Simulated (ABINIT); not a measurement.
CoO

Input

```
pp_dirpath "./"
pseudos "Co.GGA_PBE-JTH.xml, O.GGA_PBE-JTH.xml"

acell 2.9833294137 2.9833294137 2.9833294137 Angstrom
rprim
    -0.5054755245     0.5054755245     0.6992774759
     0.5054755245    -0.5054755245     0.6992774759
     0.5054755245     0.5054755245    -0.6992774759
ntypat 2
znucl 27 8
natom 2
typat 1 2
xred
     0.0000000000     0.0000000000     0.0000000000
     0.5000000000     0.5000000000     0.0000000000
chkprim 0
chksymtnons 0
tolsym 1.0e-6

ecut 707.496042 eV
pawecutdg 48.0
pawxcdev 0

kptopt 1
ngkpt 8 8 8
nshiftk 1
shiftk 0.0 0.0 0.0

ixc -116133

nband 16
occopt 3
tsmear 0.05 eV

nsppol 2
spinat
     0.0000000000     0.0000000000     2.0000000000
     0.0000000000     0.0000000000     0.0000000000

nstep 100
tolvrs 1.0e-9

iomode 3
prtwf 0
prteig 0
prtebands 0
enunit 1
prtden 1
prtvha 1
prtvclmb 1
prtpot 1
```

Launched as:

```sh
abinit run.abi > log 2>&1
```

Below, planes, directions and counts refer to the conventional cell (a = 3.02 Å, b = 3.02 Å, c = 4.17 Å, α = 90.00°, β = 90.00°, γ = 90.00°).

Space group I4/mmm; computed pressure about −8 GPa in this cell; spin-polarised.

Computed with Kohn-Sham DFT of a periodic cell, PBEsol, JTH PAW PBE v2.0 in ABINIT 10.8.3.

Predict the valence pseudo-density and spin density between the atoms.

Answer. Co–O (2.09 Å): the density is about 0.47 e/Å³ at the midpoint.
Co–O (2.13 Å): ρ is about 0.42 e/Å³ halfway.
The spin density sits on Co: +2.5 μB (×2) in one cell of 4 atoms, with smaller moments on other sites: O (up to +0.29 μB): parallel moments (a ferromagnetic arrangement) in this solution. The cell of the calculation (2 atoms) carries 2.9 μB of net spin moment.

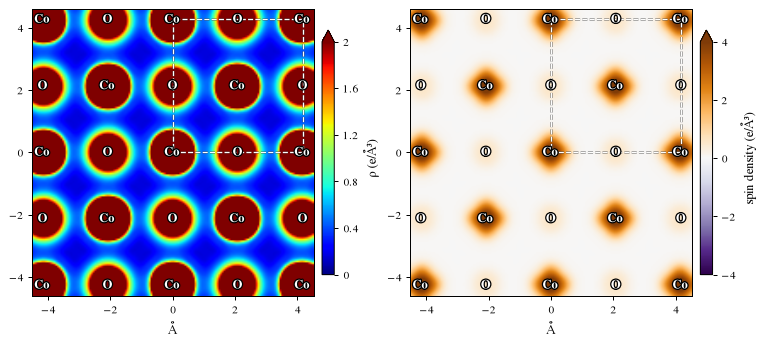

Computed valence pseudo-density and spin density on the (110) plane of the conventional cell, in this order. 

The density is the valence pseudo-density of a PAW calculation; it isn't the true density close to the nuclei.

Cost: the PBEsol single point behind this (2 atoms in its input) took 2.5 min of wall time on one thread of Intel Xeon Platinum 8488C (Sapphire Rapids). The host was shared, so the time is rough.
